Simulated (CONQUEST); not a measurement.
## Energy of SrPb along an even scaling of the cell

System: SrPb (Cmcm, 8 atoms in the cell).
Method: Kohn-Sham DFT of a periodic cell, PBEsol, PseudoDojo NC PBEsol, no spin polarisation (CONQUEST 1.3).

The 7 runs differ only in the geometry, by an even scaling of the cell at fixed fractional positions. The structure derives from an entry of the Crystallography Open Database.

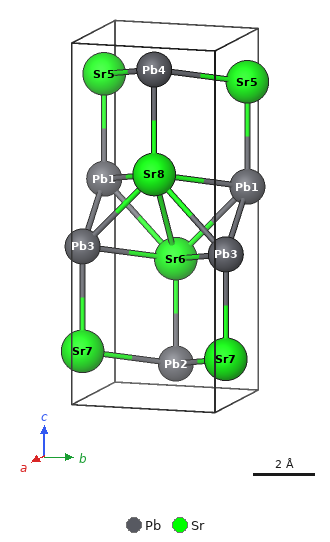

Figure 1. The structure of run 4 (ball-and-stick view of the cell of the calculation, seen slightly off an axis; atoms are numbered from 1 in the order of the input).

### Input of run 4
```
IO.Title SrPb
IO.Coordinates coords.dat
IO.FractionalAtomicCoords T
IO.Iprint 2
IO.Iprint_init 1
General.NumberOfSpecies 2
General.PseudopotentialType hamann
AtomMove.TypeOfRun static
AtomMove.FullStress T
Grid.PointsAlongX 48
Grid.PointsAlongY 48
Grid.PointsAlongZ 120
DM.SolutionMethod diagon
Diag.MPMesh T
Diag.GammaCentred T
Diag.MPMeshX 6
Diag.MPMeshY 6
Diag.MPMeshZ 3
Diag.kT 0.00183747
minE.SCTolerance 1e-6
SC.MaxIters 100
IO.AtomChargeOutput T
SC.KerkerPreCondition T
SC.KerkerFactor 0.3
SC.LinearMixingFactor 0.3
%block ChemicalSpeciesLabel
1 207.200 Pb
2 87.620 Sr
%endblock
```

Command:
```bash
OMP_NUM_THREADS=1 Conquest
```

Lattice vectors (Å) and fractional positions of run 4:
```
   4.648000    0.000000    0.000000
   0.000000    5.018000    0.000000
   0.000000    0.000000   12.230000
Pb  0.250000  0.000000  0.578000
Pb  0.250000  0.500000  0.078000
Pb  0.750000  0.000000  0.422000
Pb  0.750000  0.500000  0.922000
Sr  0.250000  0.000000  0.868000
Sr  0.250000  0.500000  0.368000
Sr  0.750000  0.000000  0.132000
Sr  0.750000  0.500000  0.632000
```

Run 2 has the same physical settings and fractional positions; its lattice vectors (Å) are:
```
   4.585181    0.000000    0.000000
   0.000000    4.950181    0.000000
   0.000000    0.000000   12.064709
```

### Results, with one run withheld

```csv
run,volume per atom (Å³),"free energy per atom, from the lowest run given (meV)",pressure (GPa)
1,33.517,26.49,3.10
2,34.230,?,?
3,34.943,6.23,1.46
4,35.656,1.50,0.66
5,36.369,0.00,0.04
6,37.082,1.27,−0.55
7,37.795,4.99,−1.11
```

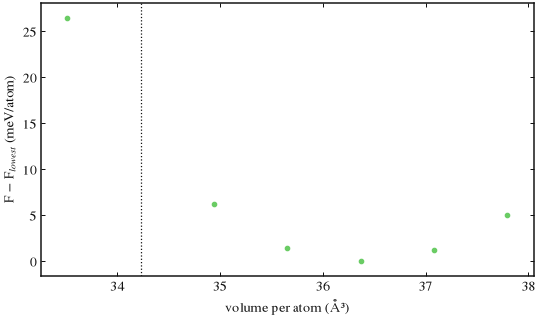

Figure 2. Free energy per atom of the runs given; the dotted line marks run 2.

Fit the runs given and predict run 2.

A cubic polynomial in V^(−2/3) (the Birch–Murnaghan form), fitted to the 6 runs given, misses them by at most 0.04 meV per atom. With x = V^(−2/3) − 0.09198 Å⁻², it reads F = 0.82935 + 1818.5 x + 9.9457e+05 x² + 4.2625e+06 x³ (meV per atom). At run 2 it gives 14.38 meV per atom, and the run itself gives 14.63. The slope of the fit gives a pressure −dF/dV of 2.26 GPa there, and the run prints 2.29 GPa. The fit has its minimum at 36.392 Å³ per atom, where V d²F/dV² gives 31.9 GPa. Cell shape and fractional positions are held, so this is the stiffness under even scaling; the relaxed bulk modulus wasn't computed.

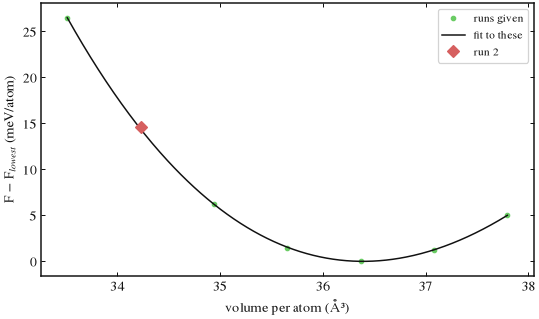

Figure 3. The fit and the withheld run.

### Some lines of the output (run 2)
```
[...]
          DFT Total Energy                 :      -417.965141228941604 Ha
          Free Energy (E-TS)               :      -417.966090476981719 Ha
          DFT Total Energy                 :      -417.965151810468399 Ha
          Free Energy (E-TS)               :      -417.966084087733861 Ha
          DFT Total Energy                 :      -417.965162042616782 Ha
          Free Energy (E-TS)               :      -417.966083983517137 Ha
          DFT Total Energy                 :      -417.965162648737021 Ha
          Free Energy (E-TS)               :      -417.966083172884169 Ha
          DFT Total Energy                 :      -417.965163548588464 Ha
          Free Energy (E-TS)               :      -417.966083214890773 Ha
          DFT Total Energy                 :      -417.965163801304584 Ha
      | Free Energy as E-TS      =      -417.966083214890773 Ha
      |* DFT total energy        =      -417.965163801304584 Ha
    force: Average pressure:      2.28736653 GPa
```

Notes: Spin–orbit coupling is left out, which matters for Pb. With a small basis of atomic orbitals these values can differ much from converged plane-wave results.

Cost: 7 timed runs behind this (PBEsol equation of state) took 2.5 to 4.3 min of wall time each (median 3.5 min), on one thread of AMD EPYC 7R43 (Zen 3). The hosts were shared, so the times are rough.
